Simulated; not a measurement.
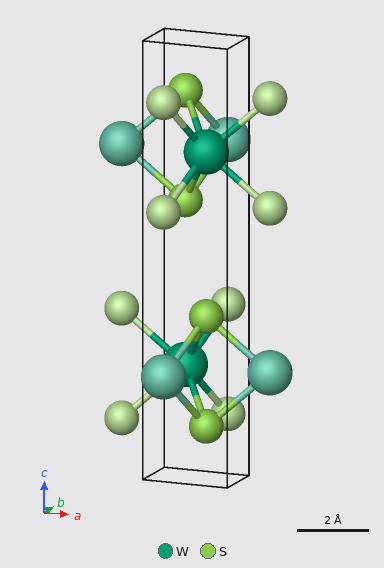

The crystal in a ball-and-stick representation, seen slightly off an axis. The conventional unit cell is outlined; an atom on or near a face, edge or corner is repeated at each equivalent position. Neighbours across the faces are drawn wherever a bond reaches them, in fainter colours.

WS$_{2}$, space group P6_3/mmc (No. 194), a = 3.18 Å, b = 3.18 Å, c = 12.50 Å, α = 90.00°, β = 90.00°, γ = 120.00°.

Run with DFT PBEsol+D3(BJ), scalar-relativistic, plane waves, PAW and these settings: plane waves to 420 eV, the zone sampled with 12×12×4 points, Gaussian smearing of 0.02 eV, no spin polarisation.

Is it conducting or gapped at this level?

A semiconductor at this level, with a gap of 1.00 eV on the k-mesh (the true edges may lie between mesh points, so the gap can be somewhat smaller).

What is the pressure at this volume?

The computed pressure is -6.1 GPa (stretched: it would shrink). The stress isn't hydrostatic: its largest component is 6.8 GPa.

Origin of the cell: a structure as deposited in the Crystallography Open Database. Earlier steps of the study may have refined or changed the cell and positions. It was the input of a calculation with the program.

At this level of theory the cell isn't at rest (stretched, at -6 GPa), so its distances can differ from those at equilibrium, the more so the softer the solid.

The PBEsol+D3(BJ) single point behind this (6 atoms in its input) took 12 s of wall time on one thread of Intel Xeon Platinum 8488C (Sapphire Rapids), with a peak memory of 0.47 GiB. The command was `dft run input.yaml --threads 1 --pin off --max-ram 2560MiB --backend cpu --events-out ev --progress --plain --runs-dir out`. The host was shared, so the time is rough. The program was a development build.
